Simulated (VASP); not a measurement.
## Core levels calculation of C (part 1 of 3)

The run: core levels calculation of C (P6₃/mmc, 36 atoms in the cell). Method and program: Kohn-Sham DFT of a periodic cell, PBEsol, VASP PAW PBE potentials, recommended, no spin polarisation (VASP 6.6.1).

The structure derives from a Materials Project entry.

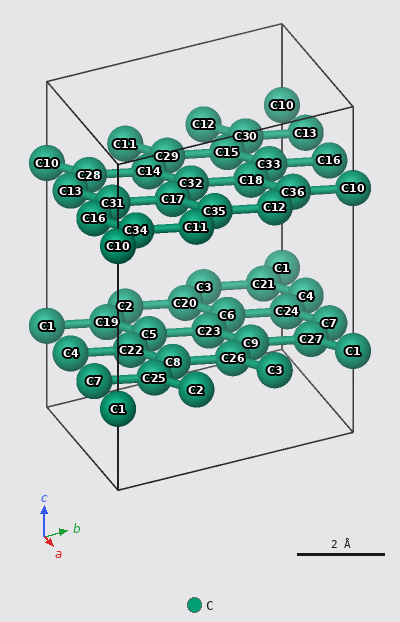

Fig. 1: The structure (ball-and-stick view of the cell of the calculation, seen slightly off an axis; atoms are numbered from 1 in the order of the input).

### INCAR
```
SYSTEM = C
PREC = Accurate ; ENCUT = 520
EDIFF = 1E-6 ; ISMEAR = 1
SIGMA = 0.1 ; LREAL = .False.
LASPH = .True. ; NELM = 80
ALGO = Normal ; ISIF = 2
LWAVE = .False. ; LCHARG = .False.
GGA = PS ; ICORELEVEL = 1
KPAR = 8
```

### KPOINTS
```
Automatic mesh
0
Gamma
  5 5 4
  0 0 0
```

### POSCAR
```
C
1.0
    7.4018737850      0.0000000000      0.0000000000
   -3.7009368920      6.4102107330      0.0000000000
    0.0000000000      0.0000000000      7.8030730000
C
36
Direct
    0.0000000000      0.0000000000      0.2500000000
    0.0000000000      0.3333333333      0.2500000000
    0.0000000000      0.6666666667      0.2500000000
    0.3333333333      0.0000000000      0.2500000000
    0.3333333333      0.3333333333      0.2500000000
    0.3333333333      0.6666666667      0.2500000000
    0.6666666667      0.0000000000      0.2500000000
    0.6666666667      0.3333333333      0.2500000000
    0.6666666667      0.6666666667      0.2500000000
    0.0000000000      0.0000000000      0.7500000000
    0.0000000000      0.3333333333      0.7500000000
    0.0000000000      0.6666666667      0.7500000000
    0.3333333333      0.0000000000      0.7500000000
    0.3333333333      0.3333333333      0.7500000000
    0.3333333333      0.6666666667      0.7500000000
    0.6666666667      0.0000000000      0.7500000000
    0.6666666667      0.3333333333      0.7500000000
    0.6666666667      0.6666666667      0.7500000000
    0.1111111100      0.2222222233      0.2500000000
    0.1111111100      0.5555555567      0.2500000000
    0.1111111100      0.8888888900      0.2500000000
    0.4444444433      0.2222222233      0.2500000000
    0.4444444433      0.5555555567      0.2500000000
    0.4444444433      0.8888888900      0.2500000000
    0.7777777767      0.2222222233      0.2500000000
    0.7777777767      0.5555555567      0.2500000000
    0.7777777767      0.8888888900      0.2500000000
    0.2222222233      0.1111111100      0.7500000000
    0.2222222233      0.4444444433      0.7500000000
    0.2222222233      0.7777777767      0.7500000000
    0.5555555567      0.1111111100      0.7500000000
    0.5555555567      0.4444444433      0.7500000000
    0.5555555567      0.7777777767      0.7500000000
    0.8888888900      0.1111111100      0.7500000000
    0.8888888900      0.4444444433      0.7500000000
    0.8888888900      0.7777777767      0.7500000000
```

Machine: 8 threads of Intel Xeon @ 2.90GHz (Ice Lake), 360 GiB of memory available, shared host.

Launch command:
```bash
cat potpaw_PBE.64/C/POTCAR > POTCAR
mpirun -np 8 vasp_std > vasp.out
```

### OSZICAR
```
N       E                     dE             d eps       ncg     rms          rms(c)
DAV:   1     0.702172724698E+03    0.70217E+03   -0.72492E+04  2738   0.145E+03
DAV:   2    -0.297276180598E+03   -0.99945E+03   -0.95250E+03  3467   0.312E+02
DAV:   3    -0.367064947398E+03   -0.69789E+02   -0.69036E+02  3156   0.848E+01
DAV:   4    -0.368738509406E+03   -0.16736E+01   -0.16680E+01  3404   0.142E+01
DAV:   5    -0.368798150101E+03   -0.59641E-01   -0.59605E-01  3473   0.244E+00    0.269E+01
DAV:   6    -0.352491365938E+03    0.16307E+02   -0.16564E+01  3044   0.108E+01    0.156E+01
DAV:   7    -0.347075249523E+03    0.54161E+01   -0.19614E+01  2945   0.117E+01    0.385E+00
DAV:   8    -0.347148340533E+03   -0.73091E-01   -0.56492E-01  2967   0.217E+00    0.365E-01
DAV:   9    -0.347147177269E+03    0.11633E-02   -0.22011E-02  3212   0.435E-01    0.214E-01
DAV:  10    -0.347152242663E+03   -0.50654E-02   -0.61928E-03  2935   0.221E-01    0.152E-01
DAV:  11    -0.347152091093E+03    0.15157E-03   -0.44247E-04  3340   0.608E-02    0.245E-02
DAV:  12    -0.347152111091E+03   -0.19998E-04   -0.63438E-05  2984   0.230E-02    0.633E-03
DAV:  13    -0.347152110869E+03    0.22185E-06   -0.99593E-07  2092   0.349E-03
   1 F= -.34715211E+03 E0= -.34715039E+03  d E =-.517143E-02
```

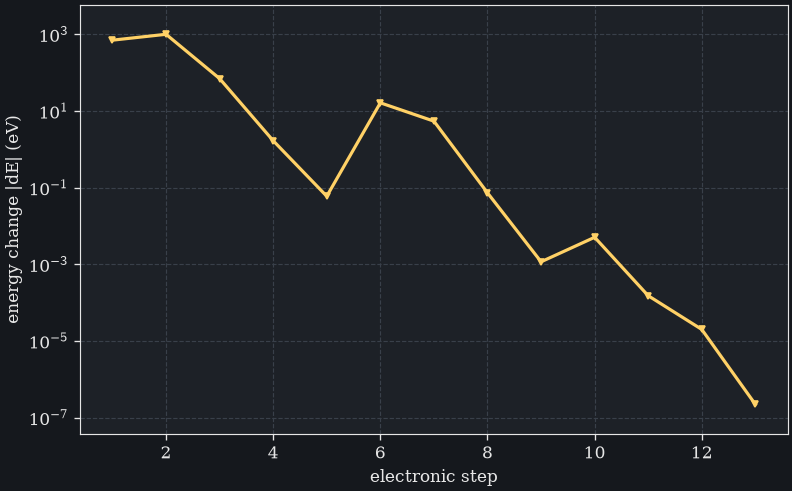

Fig. 2: Convergence of the self-consistent field: energy change |dE| against the electronic step. It takes 13 electronic steps. The density is held fixed in the first few steps, and dE rises again when its update begins.

### Parts of OUTCAR
```
SYSTEM = C
   PREC = Accurate
   ENCUT = 520
   EDIFF = 1E-6
   ISMEAR = 1
   LREAL = .False.
   LASPH = .True.
   NELM = 80
   ISIF = 2
   GGA = PS

 ion  position               nearest neighbor table
   1  0.000  0.000  0.250-  21 1.42  19 1.42  27 1.42
   2  0.000  0.333  0.250-  19 1.42  25 1.42  20 1.42
   3  0.000  0.667  0.250-  20 1.42  21 1.42  26 1.42
   4  0.333  0.000  0.250-  24 1.42  22 1.42  21 1.42
   5  0.333  0.333  0.250-  22 1.42  19 1.42  23 1.42
   6  0.333  0.667  0.250-  23 1.42  24 1.42  20 1.42
   7  0.667  0.000  0.250-  27 1.42  25 1.42  24 1.42
   8  0.667  0.333  0.250-  25 1.42  26 1.42  22 1.42
   9  0.667  0.667  0.250-  26 1.42  27 1.42  23 1.42
  10  0.000  0.000  0.750-  34 1.42  36 1.42  28 1.42
  11  0.000  0.333  0.750-  35 1.42  34 1.42  29 1.42
  12  0.000  0.667  0.750-  36 1.42  30 1.42  35 1.42
  13  0.333  0.000  0.750-  28 1.42  30 1.42  31 1.42
  14  0.333  0.333  0.750-  29 1.42  28 1.42  32 1.42
  15  0.333  0.667  0.750-  30 1.42  29 1.42  33 1.42
  16  0.667  0.000  0.750-  31 1.42  33 1.42  34 1.42
  17  0.667  0.333  0.750-  32 1.42  31 1.42  35 1.42
  18  0.667  0.667  0.750-  33 1.42  36 1.42  32 1.42
  19  0.111  0.222  0.250-   2 1.42   1 1.42   5 1.42
  20  0.111  0.556  0.250-   3 1.42   6 1.42   2 1.42
  21  0.111  0.889  0.250-   1 1.42   3 1.42   4 1.42
  22  0.444  0.222  0.250-   5 1.42   4 1.42   8 1.42
  23  0.444  0.556  0.250-   6 1.42   5 1.42   9 1.42
  24  0.444  0.889  0.250-   4 1.42   6 1.42   7 1.42
  25  0.778  0.222  0.250-   8 1.42   7 1.42   2 1.42
  26  0.778  0.556  0.250-   9 1.42   3 1.42   8 1.42
  27  0.778  0.889  0.250-   7 1.42   9 1.42   1 1.42
  28  0.222  0.111  0.750-  13 1.42  14 1.42  10 1.42
  29  0.222  0.444  0.750-  14 1.42  11 1.42  15 1.42
  30  0.222  0.778  0.750-  15 1.42  13 1.42  12 1.42
  31  0.556  0.111  0.750-  16 1.42  17 1.42  13 1.42
  32  0.556  0.444  0.750-  17 1.42  18 1.42  14 1.42
  33  0.556  0.778  0.750-  18 1.42  16 1.42  15 1.42
  34  0.889  0.111  0.750-  10 1.42  11 1.42  16 1.42
  35  0.889  0.444  0.750-  11 1.42  17 1.42  12 1.42
  36  0.889  0.778  0.750-  12 1.42  10 1.42  18 1.42

  LATTYP: Found a hexagonal cell.
 ALAT       =     7.4018737850
 C/A-ratio  =     1.0542023853

  Lattice vectors:

 A1 = (   7.4018737850,   0.0000000000,   0.0000000000)
 A2 = (  -3.7009368920,   6.4102107330,   0.0000000000)
 A3 = (   0.0000000000,   0.0000000000,   7.8030730000)

Analysis of symmetry for initial positions (statically):
=====================================================================
 Subroutine PRICEL returns following result:

  LATTYP: Found a hexagonal cell.
 ALAT       =     2.4672912614
 C/A-ratio  =     3.1626071563

  Lattice vectors:

 A1 = (   2.4672912614,   0.0000000000,   0.0000000000)
 A2 = (  -1.2336456305,   2.1367369108,   0.0000000000)
 A3 = (   0.0000000000,   0.0000000000,   7.8030730000)

   9 primitive cells build up your supercell.

 Routine SETGRP: Setting up the symmetry group for a
 hexagonal supercell.

 Subroutine GETGRP returns: Found 24 space group operations
 (whereof 12 operations were pure point group operations)
 out of a pool of 24 trial point group operations.

The static configuration has the point symmetry D_3d.
 The point group associated with its full space group is D_6h.

Analysis of symmetry for dynamics (positions and initial velocities):
=====================================================================
 Subroutine PRICEL returns following result:

  LATTYP: Found a hexagonal cell.
 ALAT       =     2.4672912614
 C/A-ratio  =     3.1626071563

  Lattice vectors:

 A1 = (   2.4672912614,   0.0000000000,   0.0000000000)
 A2 = (  -1.2336456305,   2.1367369108,   0.0000000000)
 A3 = (   0.0000000000,   0.0000000000,   7.8030730000)

   9 primitive cells build up your supercell.

 Routine SETGRP: Setting up the symmetry group for a
 hexagonal supercell.

 Subroutine GETGRP returns: Found 24 space group operations
 (whereof 12 operations were pure point group operations)
 out of a pool of 24 trial point group operations.

The dynamic configuration has the point symmetry D_3d.
 The point group associated with its full space group is D_6h.

 Subroutine INISYM returns: Found 24 space group operations
 (whereof 12 operations are pure point group operations),
 and found     9 'primitive' translations

----------------------------------------------------------------------------------------

                                     Primitive cell

  volume of cell :      41.1374

  direct lattice vectors                    reciprocal lattice vectors
     2.467291261  0.000000000  0.000000000     0.405302777  0.234001667  0.000000000
    -1.233645631  2.136736911  0.000000000     0.000000000  0.468003335  0.000000000
     0.000000000  0.000000000  7.803073000     0.000000000  0.000000000  0.128154639

  length of vectors
     2.467291261  2.467291261  7.803073000     0.468003335  0.468003335  0.128154639

  position of ions in fractional coordinates (direct lattice)
     0.000000000  0.000000000  0.250000000
     0.000000000  0.000000000  0.750000000
     0.333333330  0.666666670  0.250000000
     0.666666670  0.333333330  0.750000000

  ion indices of the primitive-cell ions
   primitive index   ion index
                 1           1
                 2          10
                 3          21
                 4          34

----------------------------------------------------------------------------------------

 KPOINTS: Automatic mesh

Automatic generation of k-mesh.
 Grid dimensions read from file:
 generate k-points for:    5    5    4

 Generating k-lattice:

  Cartesian coordinates                     Fractional coordinates (reciprocal lattice)
     0.027020185  0.015600111  0.000000000     0.200000000 -0.000000000  0.000000000
     0.000000000  0.031200222  0.000000000     0.000000000  0.200000000  0.000000000
     0.000000000  0.000000000  0.032038660     0.000000000  0.000000000  0.250000000

  Length of vectors
     0.031200222  0.031200222  0.032038660

  Shift w.r.t. Gamma in fractional coordinates (k-lattice)
     0.000000000  0.000000000  0.000000000

 Subroutine IBZKPT returns following result:
 ===========================================

 Found     15 irreducible k-points:

 Following reciprocal coordinates:
            Coordinates               Weight
  0.000000  0.000000  0.000000      1.000000
  0.200000  0.000000  0.000000      6.000000
  0.400000  0.000000  0.000000      6.000000
  0.200000  0.200000  0.000000      6.000000
  0.400000  0.200000  0.000000      6.000000
  0.000000  0.000000  0.250000      2.000000
  0.200000  0.000000  0.250000     12.000000
  0.400000  0.000000  0.250000     12.000000
  0.200000  0.200000  0.250000     12.000000
  0.400000  0.200000  0.250000     12.000000
  0.000000  0.000000  0.500000      1.000000
  0.200000  0.000000  0.500000      6.000000
  0.400000  0.000000  0.500000      6.000000
  0.200000  0.200000  0.500000      6.000000
  0.400000  0.200000  0.500000      6.000000
   k-points           NKPTS =     15   k-points in BZ     NKDIM =     15   number of bands    NBANDS=     91
   number of dos      NEDOS =    301   number of ions     NIONS =     36
   total plane-waves  NPLWV = 188160
   dimension x,y,z NGX =    56 NGY =   56 NGZ =   60
   dimension x,y,z NGXF=   112 NGYF=  112 NGZF=  120
   ions per type =              36
   NGX,Y,Z   is equivalent  to a cutoff of  12.58, 12.58, 12.78 a.u.
   NGXF,Y,Z  is equivalent  to a cutoff of  25.16, 25.16, 25.57 a.u.
 SYSTEM =  C
   PREC   = accura    normal or accurate (medium, high low for compatibility)
   ISTART =      0    job   : 0-new  1-cont  2-samecut
   ICHARG =      2    charge: 1-file 2-atom 10-const
   ISPIN  =      1    spin polarized calculation?
   LNONCOLLINEAR =      F non collinear calculations
   LSORBIT =      F    spin-orbit coupling
   LASPH  =      T    aspherical Exc in radial PAW
   ENCUT  =  520.0 eV  38.22 Ry    6.18 a.u.  13.76 13.76 14.51*2*pi/ulx,y,z
   NELM   =     80;   NELMIN=  2; NELMDL= -5     # of ELM steps
   EDIFF  = 0.1E-05   stopping-criterion for ELM
   LREAL  =      F    real-space projection
   EDIFFG = 0.1E-04   stopping-criterion for IOM
   NSW    =      0    number of steps for IOM
   IBRION =     -1    ionic relax: 0-MD 1-quasi-New 2-CG
   NFREE  =      0    steps in history (QN), initial steepest desc. (CG)
   ISIF   =      2    stress and relaxation
   ISYM   =      2    0-nonsym 1-usesym 2-fastsym
   POTIM  = 0.5000    time-step for ionic-motion
   TEBEG  =    0.0;   TEEND  =   0.0 temperature during run
   PSTRESS=    0.0 pullay stress
   NELECT =     144.0000    total number of electrons
   NUPDOWN=      -1.0000    fix difference up-down
   EMIN   =  10.00;   EMAX   =-10.00  energy-range for DOS
   EFERMI =   0.00;   METHOD = LEGACY
   ISMEAR =     1;   SIGMA  =   0.10  broadening in eV -4-tet -1-fermi 0-gaus
   EFERMI_NEDOS =   21; number of points for ismear=-14 and -15
   IALGO  =     38    algorithm
   IMIX   =      4    mixing-type and parameters
     AMIX     =   0.40;   BMIX     =  1.00
     AMIX_MAG =   1.60;   BMIX_MAG =  1.00
  volume/ion in A,a.u.               =      10.28        69.40
  Fermi-wavevector in a.u.,A,eV,Ry     =   1.195003  2.258229 19.429568  1.428033
  Thomas-Fermi vector in A             =   2.330979
   LORBIT       =      0    0 simple, 1 ext, 2 COOP (PROOUT), +10 PAW based schemes
   GGA     = PS    functional components
   LHFCALC =     F    Hartree Fock is set to
   AEXX    =    0.0000 exact exchange contribution
   IVDW    =     0    specifies the selected vdW correction
   LEPSILON=     F    determine dielectric tensor
   LRPA    =     F    only Hartree local field effects (RPA)
 non-spin polarized calculation
 Methfessel and Paxton  Order N= 1 SIGMA  =   0.10
  energy-cutoff  :      520.00
  volume of cell :      370.24
 maximum number of plane-waves:     10050
```

Run time: the VASP run behind this (36 atoms in its input) needed 3.7 min on 8 MPI ranks of Intel Xeon Platinum 8375C (Ice Lake). The machine was shared, so the time is rough.
